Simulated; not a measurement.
## Li2O (Fm-3m): heat capacity C_V against temperature, fitted and tested on a withheld row

System: Li2O (Fm-3m), 2 Li and 1 O in the cell. Cell as run: a = 3.271, b = 3.271, c = 3.271 Å, angles 60.0, 60.0, 60.0°, 3 atoms. From the study “Lattice dynamics of Li2O (R-3m)”.

Method: DFT PBE, scalar-relativistic, plane waves, PAW. Settings shared by all rows: cutoff 420 eV, 8×8×8 k-mesh, 4×4×4 q-mesh, fixed occupations. The program's warnings: image ties in doubt and phonon interpolation lacks quadrupole term. Without the field, the optical modes at Γ span 422 to 519 cm⁻¹. With the macroscopic field of the longitudinal modes the top of the zone-centre spectrum lies at 692 cm⁻¹, against 519 cm⁻¹ without it. These are harmonic frequencies at zero temperature: anharmonic shifts, linewidths and thermal expansion are left out.

Harmonic thermodynamic functions per atom, from the density of states. Interpolated from a 4×4×4 q mesh.

The table, with one value held back:

```csv
temperature (K),heat capacity C_V (J/mol-atom/K)
0,0.00
50,0.46
100,3.85
200,12.69
300,17.84
400,20.48
500,21.93
600,22.78
700,23.32
800,23.69
900,?
1000,24.13
```

Fit the rows given and predict the heat capacity C_V at temperature = 900 K.

**Law.** At high temperature the harmonic heat capacity approaches 3R as C_V = 3R (1 − Θ²/20T²), a straight line in 1/T², with Θ the second-moment Debye temperature. Only rows above 0.85 × 3R are used. In symbols, C_V = c0 + c1 (10⁴/T²), with heat capacity C_V in J/mol-atom/K.

**Fit.** Least squares on 5 rows: the means are 0.0227622 for 10⁴/T² and 23.17 for the value; the sums about the means are Sxx = 5.4166e-4 and Sxy = -0.0396472. So c1 = Sxy/Sxx = -73.1964 and c0 = 23.17 − c1 × 0.0227622 = 24.8361.

```csv
temperature (K),10⁴/T²,computed,fit,computed − fit
500,0.04,21.93,21.908,0.022
600,0.027778,22.78,22.803,-0.023
700,0.020408,23.32,23.342,-0.022
800,0.015625,23.69,23.692,-0.002
1000,0.01,24.13,24.104,0.026
```

The intercept, 24.84, stands against 3R = 24.94 J/(mol K). From the slope, Θ = √(−20 × 10⁴ c1 / c0) = 768 K. The 1/T⁴ term that the line leaves out flattens the slope, so this Θ is somewhat low.

**Prediction.** At temperature = 900 K, 10⁴/T² = 0.012346, so the law predicts 23.932 J/mol-atom/K. The computed value is 23.94 J/mol-atom/K, 0.008 above the prediction (under 0.1 % of it). The row lies between fitted rows, so this is an interpolation. The miss is smaller than the rms residual of the fit, 0.021.

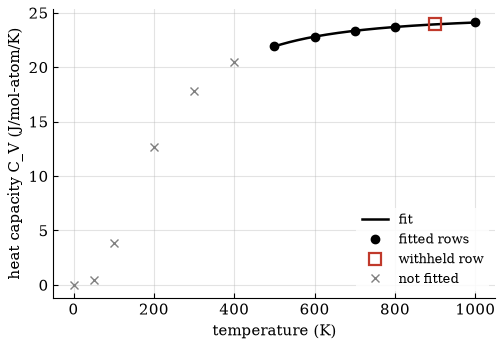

The rows, the fitted law and the withheld row.

Cost of the run (DFPT phonons, PBE, Li2O, 3 atoms, k-mesh 8×8×8, cutoff 420 eV, q-mesh 4×4×4): 86 s of wall time on 4 threads of Arm Neoverse V1, shared host.

[Logs are printed without paths, hosts, clocks, repeated set-up lines and the standing remarks that a program may print on its own settings, such as how far it seeks lower states.]

[Hosts, paths, dates, database ids (printed as entryN), source tags and the programs' standing remarks are cut or masked in the printed files.]
